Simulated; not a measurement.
**Si₁₆C₁₆F: geometry relaxation (part 1 of 4)**

The run: geometry relaxation of Si₁₆C₁₆F (slab, 33 atoms in the cell). Method and program: DFT PBE, scalar-relativistic, plane waves, PAW, PAW set soft_1, spin-polarised.

The structure derives from an entry of the Crystallography Open Database. The input holds or restrains some coordinates. Forces given for the steps count only the free coordinates. Figures and captions count atoms from 1; the log counts them from 0 in places.

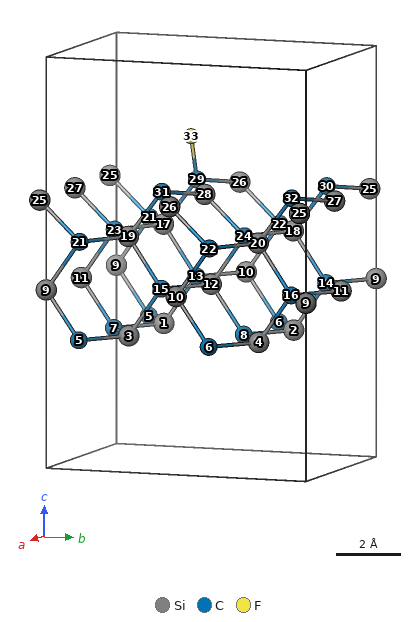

Figure 1. The structure as given in the input (ball-and-stick view of the cell of the calculation, with the vacuum cut short, seen slightly off an axis; atoms are numbered from 1 in the order of the input). An atom can appear more than once, as a periodic image.

Input:
```yaml
crystal:
  lattice:
    - [6.1934779705, 0.0, 0.0]
    - [0.0, 8.7589005442, 0.0]
    - [0.0, 0.0, 20.1332076664]
  atoms:
    - { symbol: Si, position: [0.25, 0.25, 0.1986767368] }
    - { symbol: Si, position: [0.25, 0.75, 0.1986767368] }
    - { symbol: Si, position: [0.75, 0.25, 0.1986767368] }
    - { symbol: Si, position: [0.75, 0.75, 0.1986767368] }
    - { symbol: C, position: [0.0, 0.125, 0.1986767368] }
    - { symbol: C, position: [0.0, 0.625, 0.1986767368] }
    - { symbol: C, position: [0.5, 0.125, 0.1986767368] }
    - { symbol: C, position: [0.5, 0.625, 0.1986767368] }
    - { symbol: Si, position: [0.0, 0.0, 0.2755829863] }
    - { symbol: Si, position: [0.0, 0.5, 0.2755829863] }
    - { symbol: Si, position: [0.5, 0.0, 0.2755829863] }
    - { symbol: Si, position: [0.5, 0.5, 0.2755829863] }
    - { symbol: C, position: [0.25, 0.375, 0.2755829863] }
    - { symbol: C, position: [0.25, 0.875, 0.2755829863] }
    - { symbol: C, position: [0.75, 0.375, 0.2755829863] }
    - { symbol: C, position: [0.75, 0.875, 0.2755829863] }
    - { symbol: Si, position: [0.25, 0.2485699709, 0.3554907306] }
    - { symbol: Si, position: [0.25, 0.7485699709, 0.3554907306] }
    - { symbol: Si, position: [0.75, 0.2485699709, 0.3554907306] }
    - { symbol: Si, position: [0.75, 0.7485699709, 0.3554907306] }
    - { symbol: C, position: [0.0, 0.1279711468, 0.3541649482] }
    - { symbol: C, position: [0.0, 0.6279711468, 0.3541649482] }
    - { symbol: C, position: [0.5, 0.1279711468, 0.3541649482] }
    - { symbol: C, position: [0.5, 0.6279711468, 0.3541649482] }
    - { symbol: Si, position: [0.0, 0.9749450658, 0.4168952598] }
    - { symbol: Si, position: [0.0, 0.4749450658, 0.4168952598] }
    - { symbol: Si, position: [0.5, 0.9749450658, 0.4168952598] }
    - { symbol: Si, position: [0.5, 0.4749450658, 0.4168952598] }
    - { symbol: C, position: [0.25, 0.3773688599, 0.4288043818] }
    - { symbol: C, position: [0.25, 0.8773688599, 0.4288043818] }
    - { symbol: C, position: [0.75, 0.3773688599, 0.4288043818] }
    - { symbol: C, position: [0.75, 0.8773688599, 0.4288043818] }
    - { symbol: F, position: [0.3333333333, 0.3773688599, 0.5003443772], spin: 1.0 }
basis:
  ecutwfc: 420
kpoints:
  mp_grid: { grid: [5, 3, 1] }
hamiltonian:
  xc: pbe
  pseudopotentials: { kind: paw, paw: { folder: soft_1 } }
scf:
  occupations: { method: gaussian, width: 0.05 }
output:
  forces: true
  eigenvalues: true
  populations: true
  write_density: true
  write_potential: true
  elf: true
  volumetric_format: npy
magnetization:
  spin_polarized: true
relax:
  adjacent_minimum: "off"
  f_tol: 0.025
  max_steps: 16
  constraints:
    - { sites: [0, 1, 2, 3, 4, 5, 6, 7, 8, 9, 10, 11, 12, 13, 14, 15, 16, 17, 18, 19, 20, 21, 22, 23, 24, 25, 26, 27, 28, 29, 30, 31] }
    - { sites: [32], fix: xy }
efield:
  axis: 3
  dipole_correction: true
  ramp_width: 0.04
```

Command:
```bash
dft run input.yaml --threads 4 --pin off --max-ram 12288MiB --backend cpu --events-out ev --progress --plain --runs-dir out
```

The program's output:
```
Engine: dft, x86_64-unknown-linux-gnu
Pseudopotentials: kind: paw
Pseudopotential: Si, paw, valence charge 4, recommended cutoff 420 eV (normal), [file]
Pseudopotential: C, paw, valence charge 4, recommended cutoff 420 eV (normal), [file]
Pseudopotential: F, paw, valence charge 7, recommended cutoff 420 eV (normal), [file]
Functional definition: PBE
  parameter kappa = 0.804
  parameter beta = 0.06672455060314922
  exchange = pbe_x(kappa = kappa, mu = beta*pi^2/3)
  correlation = pbe_c(beta = beta)
Crystal: 33 atoms, lattice volume = 1092.187 Å³
Basis set: ecut = 420 eV, 21339 PW (Γ), exchange–correlation on 90×120×270 points (8 copies of the dense FFT grid, shifted against one another)
Bands: 101, of which v1, the nominal top of the filled ones, is band 68 counted from 1 (67 counted from 0)
Symmetry: 1 space group operations
k-points: 8 of 15 (time reversal used)
Non-local potential: Si, projectors of the file, l = 0: 2, l = 1: 2, l = 2: 1
Non-local potential: C, projectors of the file, l = 0: 2, l = 1: 2, l = 2: 1
Non-local potential: F, projectors of the file, l = 0: 2, l = 1: 2, l = 2: 1
PAW form: soft (Blöchl's): semilocal exchange-correlation on the pseudo side does not see the compensation charge
PAW one-centre angular grid: Si, 110 points (default); XC on 64 Gauss nodes
PAW one-centre angular grid: C, 110 points (default); XC on 64 Gauss nodes
PAW one-centre angular grid: F, 110 points (default); XC on 64 Gauss nodes
Initial density: superposition of atomic densities (neutral atoms: chi_scale 0, normalization atom)
Starting moments: Σ|m| = 1 μB on 1 of 33 sites
Initial wavefunctions: pseudopotential atomic-orbital guess
Functional: x = pbe(κ = 0.804, μ = 0.2195149727645171), c = pbe(β = 0.06672455060314922)
SCF iter   1: F=—  HF=-15014.071078 eV  |F-HF|=—  |Δ(HF+E_count)|=         —  Δρ=4.50e-2 (↑4.38e-2 ↓4.50e-2)  dr2=1.22e2  dr2_m=7.61e-1  M=0.757 μB ∫|m|=0.808 μB  β_m=0.30  ethr=3.10e-3  p=0.000 e·Å  D=1.85e-7 V/Å  ΔV_dip=-0.00 eV  dr2_dipole=1.61e-1  V_vac-E_F(+/−)=7.04/7.04 eV  ⟨swp⟩=8.9  Hψ=9996  notcnv=0  defer=212
efield: sawtooth ramp at fractional position 0.8295 (placed from the atoms, in the widest stretch of the axis that holds none; the zero of the levels goes with the place), width 0.0400; the density the first Hamiltonian is built on has a dipole p = 0.000 e·Å; the dipole correction subtracts the counter field D = 1.85e-7 V/Å, which shifts the + side's vacuum level by -0.00 eV against the − side's; the planar-averaged density in the ramp window peaks in size at 1.3e-7 e/Å³
preconditioner: auto → LDOS  [metal: Δε(μ)=0.021 eV  Ē_g=11.712 eV  σ=0.050 eV  W_gap=0.22  n_scr=130 (ndim 8)  ℏωp=13.0 eV  f_vac=0.563  D(μ)=5.05/eV (n_scr^D=10)]
spin=Collinear: LDOS preconditioning applied to the charge; magnetization (m = ρ↑ − ρ↓) channel mixes plain (no charge-response kernel on spin).
SCF iter   2: F=—  HF=-14984.845624 eV  |F-HF|=—  |Δ(HF+E_count)|=    2.92e1  Δρ=2.08e-2 (↑2.08e-2 ↓2.05e-2)  dr2=2.49e1  dr2_m=5.92e-1  M=0.080 μB ∫|m|=0.254 μB  β_m=0.30  ethr=3.10e-3  p=-0.347 e·Å  D=-5.75e-2 V/Å  ΔV_dip=1.16 eV  dr2_dipole=1.17e0  V_vac-E_F(+/−)=6.48/5.33 eV  ⟨swp⟩=5.8  Hψ=4321  notcnv=0  defer=436  κ⁻¹=1.0e0(r=1)
SCF iter   3: F=—  HF=-14979.960748 eV  |F-HF|=—  |Δ(HF+E_count)|=    4.88e0  Δρ=1.11e-2 (↑1.11e-2 ↓1.04e-2)  dr2=6.72e0  dr2_m=3.30e-1  M=0.075 μB ∫|m|=0.233 μB  β_m=0.30  ethr=3.10e-3  p=-0.323 e·Å  D=-5.36e-2 V/Å  ΔV_dip=1.08 eV  dr2_dipole=1.53e0  V_vac-E_F(+/−)=5.80/4.72 eV  ⟨swp⟩=3.6  Hψ=3045  notcnv=0  defer=415  κ⁻¹=4.3e-2(r=2)
SCF iter   4: F=—  HF=-14979.232316 eV  |F-HF|=—  |Δ(HF+E_count)|=   7.28e-1  Δρ=5.92e-3 (↑5.92e-3 ↓5.51e-3)  dr2=1.02e0  dr2_m=1.76e-1  M=0.194 μB ∫|m|=0.268 μB  β_m=0.30  ethr=3.10e-3  p=-0.035 e·Å  D=-5.78e-3 V/Å  ΔV_dip=0.12 eV  dr2_dipole=9.07e-2  V_vac-E_F(+/−)=5.04/4.93 eV  ⟨swp⟩=3.6  Hψ=2592  notcnv=0  defer=416  κ⁻¹=8.1e-3(r=3)
SCF iter   5: F=—  HF=-14979.146190 eV  |F-HF|=—  |Δ(HF+E_count)|=   8.61e-2  Δρ=3.87e-3 (↑3.87e-3 ↓3.38e-3)  dr2=2.21e-1  dr2_m=1.01e-1  M=0.172 μB ∫|m|=0.238 μB  β_m=0.30  ethr=7.52e-4  p=0.011 e·Å  D=1.79e-3 V/Å  ΔV_dip=-0.04 eV  dr2_dipole=2.73e-2  V_vac-E_F(+/−)=4.82/4.85 eV  ⟨swp⟩=2.9  Hψ=2502  notcnv=0  defer=421  κ⁻¹=2.2e-3(r=4)
SCF iter   6: F=—  HF=-14979.155140 eV  |F-HF|=—  |Δ(HF+E_count)|=   8.95e-3  Δρ=2.59e-3 (↑2.59e-3 ↓2.41e-3)  dr2=5.40e-2  dr2_m=5.60e-2  M=0.215 μB ∫|m|=0.260 μB  β_m=0.30  ethr=1.64e-4  p=0.035 e·Å  D=5.88e-3 V/Å  ΔV_dip=-0.12 eV  dr2_dipole=1.17e-3  V_vac-E_F(+/−)=4.78/4.90 eV  ⟨swp⟩=2.9  Hψ=2325  notcnv=0  defer=421  κ⁻¹=1.9e-4(r=5)
SCF iter   7: F=—  HF=-14979.162136 eV  |F-HF|=—  |Δ(HF+E_count)|=   7.00e-3  Δρ=1.87e-3 (↑1.87e-3 ↓1.86e-3)  dr2=2.12e-2  dr2_m=3.24e-2  M=0.212 μB ∫|m|=0.252 μB  β_m=1.06  ethr=4.00e-5  p=0.027 e·Å  D=4.42e-3 V/Å  ΔV_dip=-0.09 eV  dr2_dipole=6.04e-4  V_vac-E_F(+/−)=4.78/4.87 eV  ⟨swp⟩=2.4  Hψ=2205  notcnv=0  defer=421
Mixer restart at iter 7: flushing history
spin-set hold released at iteration 7 (site moments contracting): the magnetisation degrees of freedom join the quasi-Newton model from the next iteration; the mixer history was flushed
SCF iter   8: F=—  HF=-14979.166773 eV  |F-HF|=—  |Δ(HF+E_count)|=   4.64e-3  Δρ=4.17e-4 (↑4.17e-4 ↓4.10e-4)  dr2=1.50e-2  dr2_m=2.69e-4  M=0.227 μB ∫|m|=0.264 μB  β_m=0.32  ethr=1.57e-5  p=0.023 e·Å  D=3.89e-3 V/Å  ΔV_dip=-0.08 eV  dr2_dipole=5.55e-4  V_vac-E_F(+/−)=4.78/4.86 eV  ⟨swp⟩=2.0  Hψ=1970  notcnv=0  defer=421
density mixer auto → msr1: a metal under ldos (density of states about μ 0.63 of a free-electron gas's, 130 screened modes)
SCF iter   9: F=—  HF=-14979.168549 eV  |F-HF|=—  |Δ(HF+E_count)|=   1.78e-3  Δρ=3.24e-4 (↑3.24e-4 ↓3.16e-4)  dr2=1.04e-2  dr2_m=1.32e-4  M=0.235 μB ∫|m|=0.271 μB  β_m=0.66  ethr=1.11e-5  p=0.020 e·Å  D=3.39e-3 V/Å  ΔV_dip=-0.07 eV  dr2_dipole=4.73e-4  V_vac-E_F(+/−)=4.79/4.86 eV  ⟨swp⟩=1.0  Hψ=1644  notcnv=0  defer=421
SCF iter  10: F=—  HF=-14979.170968 eV  |F-HF|=—  |Δ(HF+E_count)|=   2.42e-3  Δρ=1.16e-4 (↑1.07e-4 ↓1.16e-4)  dr2=1.04e-3  dr2_m=3.82e-5  M=0.271 μB ∫|m|=0.309 μB  β_m=0.83  ethr=7.69e-6  p=0.012 e·Å  D=2.01e-3 V/Å  ΔV_dip=-0.04 eV  dr2_dipole=1.02e-4  V_vac-E_F(+/−)=4.81/4.85 eV  ⟨swp⟩=2.1  Hψ=2261  notcnv=0  defer=421
SCF iter  11: F=—  HF=-14979.171256 eV  |F-HF|=—  |Δ(HF+E_count)|=   2.88e-4  Δρ=1.03e-4 (↑1.03e-4 ↓9.92e-5)  dr2=1.56e-4  dr2_m=8.52e-5  M=0.317 μB ∫|m|=0.361 μB  β_m=0.92  ethr=7.68e-7  p=0.012 e·Å  D=1.92e-3 V/Å  ΔV_dip=-0.04 eV  dr2_dipole=5.30e-7  V_vac-E_F(+/−)=4.81/4.85 eV  ⟨swp⟩=2.6  Hψ=2046  notcnv=0  defer=421
SCF iter  12: F=—  HF=-14979.171552 eV  |F-HF|=—  |Δ(HF+E_count)|=   2.97e-4  Δρ=9.75e-5 (↑9.45e-5 ↓9.75e-5)  dr2=1.13e-4  dr2_m=8.08e-5  M=0.357 μB ∫|m|=0.408 μB  β_m=0.96  ethr=1.15e-7  p=0.011 e·Å  D=1.89e-3 V/Å  ΔV_dip=-0.04 eV  dr2_dipole=1.59e-5  V_vac-E_F(+/−)=4.81/4.85 eV  ⟨swp⟩=2.6  Hψ=2337  notcnv=0  defer=421
SCF iter  13: F=—  HF=-14979.171950 eV  |F-HF|=—  |Δ(HF+E_count)|=   3.97e-4  Δρ=1.02e-4 (↑9.91e-5 ↓1.02e-4)  dr2=1.82e-4  dr2_m=8.57e-5  M=0.402 μB ∫|m|=0.460 μB  β_m=0.98  ethr=8.36e-8  p=0.011 e·Å  D=1.80e-3 V/Å  ΔV_dip=-0.04 eV  dr2_dipole=2.93e-5  V_vac-E_F(+/−)=4.81/4.84 eV  ⟨swp⟩=3.1  Hψ=2758  notcnv=0  defer=421
SCF iter  14: F=—  HF=-14979.172610 eV  |F-HF|=—  |Δ(HF+E_count)|=   6.60e-4  Δρ=1.00e-4 (↑1.00e-4 ↓1.00e-4)  dr2=2.04e-4  dr2_m=8.28e-5  M=0.468 μB ∫|m|=0.539 μB  β_m=0.38  ethr=8.36e-8  p=0.010 e·Å  D=1.70e-3 V/Å  ΔV_dip=-0.03 eV  dr2_dipole=4.55e-5  V_vac-E_F(+/−)=4.81/4.84 eV  ⟨swp⟩=3.2  Hψ=3023  notcnv=0  defer=421
SCF iter  15: F=-14979.173461 eV  HF=-14979.173351 eV  |F-HF|=1.10e-4  |Δ(HF+E_count)|=   7.42e-4  Δρ=8.23e-5 (↑8.23e-5 ↓7.46e-5)  dr2=7.53e-5  dr2_m=5.18e-5  M=0.537 μB ∫|m|=0.626 μB  β_m=0.88  ethr=8.36e-8  p=0.009 e·Å  D=1.50e-3 V/Å  ΔV_dip=-0.03 eV  dr2_dipole=7.69e-6  V_vac-E_F(+/−)=4.81/4.84 eV  ⟨swp⟩=3.2  Hψ=3098  notcnv=0  defer=421
SCF iter  16: F=-14979.173669 eV  HF=-14979.173605 eV  |F-HF|=6.37e-5  |Δ(HF+E_count)|=   2.54e-4  Δρ=7.08e-5 (↑7.08e-5 ↓6.41e-5)  dr2=6.13e-5  dr2_m=3.92e-5  M=0.557 μB ∫|m|=0.658 μB  β_m=0.15  ethr=5.58e-8  p=0.009 e·Å  D=1.44e-3 V/Å  ΔV_dip=-0.03 eV  dr2_dipole=1.28e-5  V_vac-E_F(+/−)=4.81/4.84 eV  ⟨swp⟩=2.7  Hψ=2280  notcnv=0  defer=421
SCF iter  17: F=-14979.173908 eV  HF=-14979.173841 eV  |F-HF|=6.68e-5  |Δ(HF+E_count)|=   2.36e-4  Δρ=5.83e-5 (↑5.83e-5 ↓4.65e-5)  dr2=1.51e-5  dr2_m=2.44e-5  M=0.583 μB ∫|m|=0.695 μB  β_m=0.38  ethr=1.16e-8  p=0.008 e·Å  D=1.35e-3 V/Å  ΔV_dip=-0.03 eV  dr2_dipole=1.90e-8  V_vac-E_F(+/−)=4.82/4.84 eV  ⟨swp⟩=56.6  Hψ=26086  notcnv=0
SCF iter  18: F=-14979.173540 eV  HF=-14979.173874 eV  |F-HF|=3.34e-4  |Δ(HF+E_count)|=   3.32e-5  Δρ=8.81e-5 (↑7.79e-5 ↓8.81e-5)  dr2=4.01e-4  dr2_m=5.37e-5  M=0.669 μB ∫|m|=0.830 μB  β_m=0.73  ethr=1.12e-8  p=0.007 e·Å  D=1.11e-3 V/Å  ΔV_dip=-0.02 eV  dr2_dipole=8.04e-5  V_vac-E_F(+/−)=4.82/4.84 eV  ⟨swp⟩=37.4  Hψ=21863  notcnv=0  recentre
SCF iter  19: F=-14979.174035 eV  HF=-14979.174030 eV  |F-HF|=5.24e-6  |Δ(HF+E_count)|=   1.55e-4  Δρ=2.84e-5 (↑2.84e-5 ↓2.30e-5)  dr2=1.50e-5  dr2_m=5.13e-6  M=0.610 μB ∫|m|=0.740 μB  β_m=0.80  ethr=1.12e-8  p=0.008 e·Å  D=1.33e-3 V/Å  ΔV_dip=-0.03 eV  dr2_dipole=1.63e-6  V_vac-E_F(+/−)=4.82/4.84 eV  ⟨swp⟩=4.2  Hψ=4093  notcnv=0
SCF iter  20: F=-14979.174069 eV  HF=-14979.174069 eV  |F-HF|=2.20e-7  |Δ(HF+E_count)|=   3.94e-5  Δρ=1.13e-5 (↑1.13e-5 ↓1.02e-5)  dr2=3.31e-6  dr2_m=9.08e-7  M=0.622 μB ∫|m|=0.764 μB  β_m=0.84  ethr=1.11e-8  p=0.008 e·Å  D=1.34e-3 V/Å  ΔV_dip=-0.03 eV  dr2_dipole=4.69e-7  V_vac-E_F(+/−)=4.82/4.84 eV  ⟨swp⟩=33.1  Hψ=19125  notcnv=0
SCF iter  21: F=-14979.174074 eV  HF=-14979.174074 eV  |F-HF|=7.23e-8  |Δ(HF+E_count)|=   4.54e-6  Δρ=6.75e-6 (↑6.75e-6 ↓5.85e-6)  dr2=9.66e-7  dr2_m=3.27e-7  M=0.623 μB ∫|m|=0.768 μB  β_m=0.92  ethr=2.45e-9  p=0.008 e·Å  D=1.36e-3 V/Å  ΔV_dip=-0.03 eV  dr2_dipole=7.36e-9  V_vac-E_F(+/−)=4.82/4.84 eV  ⟨swp⟩=27.6  Hψ=15499  notcnv=0
SCF iter  22: F=-14979.174076 eV  HF=-14979.174076 eV  |F-HF|=1.93e-7  |Δ(HF+E_count)|=   1.77e-6  Δρ=4.93e-6 (↑4.93e-6 ↓3.42e-6)  dr2=4.55e-7  dr2_m=1.38e-7  M=0.626 μB ∫|m|=0.773 μB  β_m=0.96  ethr=7.15e-10  p=0.008 e·Å  D=1.37e-3 V/Å  ΔV_dip=-0.03 eV  dr2_dipole=1.76e-8  V_vac-E_F(+/−)=4.82/4.84 eV  ⟨swp⟩=16.1  Hψ=14227  notcnv=0
SCF iter  23: F=-14979.174077 eV  HF=-14979.174077 eV  |F-HF|=1.51e-7  |Δ(HF+E_count)|=   9.72e-7  Δρ=3.23e-6 (↑3.23e-6 ↓2.25e-6)  dr2=1.34e-7  dr2_m=6.59e-8  M=0.627 μB ∫|m|=0.776 μB  β_m=0.98  ethr=3.37e-10  p=0.008 e·Å  D=1.36e-3 V/Å  ΔV_dip=-0.03 eV  dr2_dipole=9.76e-11  V_vac-E_F(+/−)=4.82/4.84 eV  ⟨swp⟩=16.9  Hψ=14001  notcnv=0
SCF iter  24: F=-14979.174077 eV  HF=-14979.174077 eV  |F-HF|=2.42e-8  |Δ(HF+E_count)|=   6.29e-7  Δρ=2.11e-6 (↑2.11e-6 ↓1.43e-6)  dr2=1.44e-7  dr2_m=2.18e-8  M=0.628 μB ∫|m|=0.777 μB  β_m=0.94  ethr=9.93e-11  p=0.008 e·Å  D=1.36e-3 V/Å  ΔV_dip=-0.03 eV  dr2_dipole=1.26e-8  V_vac-E_F(+/−)=4.82/4.84 eV  ⟨swp⟩=17.4  Hψ=13725  notcnv=0
SCF iter  25: F=-14979.174077 eV  HF=-14979.174077 eV  |F-HF|=1.10e-8  |Δ(HF+E_count)|=   1.80e-7  Δρ=1.41e-6 (↑1.41e-6 ↓1.22e-6)  dr2=8.63e-8  dr2_m=8.41e-9  M=0.629 μB ∫|m|=0.779 μB  ethr=9.93e-11  p=0.008 e·Å  D=1.36e-3 V/Å  ΔV_dip=-0.03 eV  dr2_dipole=7.43e-9  V_vac-E_F(+/−)=4.82/4.84 eV  ⟨swp⟩=13.8  Hψ=12343  notcnv=0
at 1 of the mixer's solves, the last at iteration 14, it left a direction of its history that read negative out of its fit and stepped the other way along it
SCF 1 converged in 25 iterations: F = -14979.174077 eV  dr2 = 8.63e-8
  greatest PAW one-centre occupation: 0.936 electrons in one spin orbital (limit 2), on the F atom at site 32 (counted from 0), in its partial waves of l = 0
relax step   1: F+E_penalty+E_count = -14979.17407733 eV  Δ(F+E_penalty+E_count) = +0.000e0 eV  max|allowed force component| = 9.938e-1 eV/Å  Δτ_max = 0.0000 Å  (25 SCF iters, dr2 threshold 1.56e-5 eV, accepted)
Initial density: handed on by an earlier stage of this run
Starting moments: Σ|m| = 1 μB on 1 of 33 sites; this step starts from the density that it was given
Initial wavefunctions: those handed on with the density
iter 1 solved again at ethr=6.01e-6 eV; its pass at ethr=3.10e-3 eV (dr2=8.12e-3 eV) is discarded
```

Time and hardware: the PBE relaxation behind this (33 atoms in its input) needed 4.7 min of wall time on 4 threads of Intel Xeon 6975P-C (Granite Rapids), with a peak memory of 3.2 GiB. The host was shared, so the time is rough. The program was a development build.
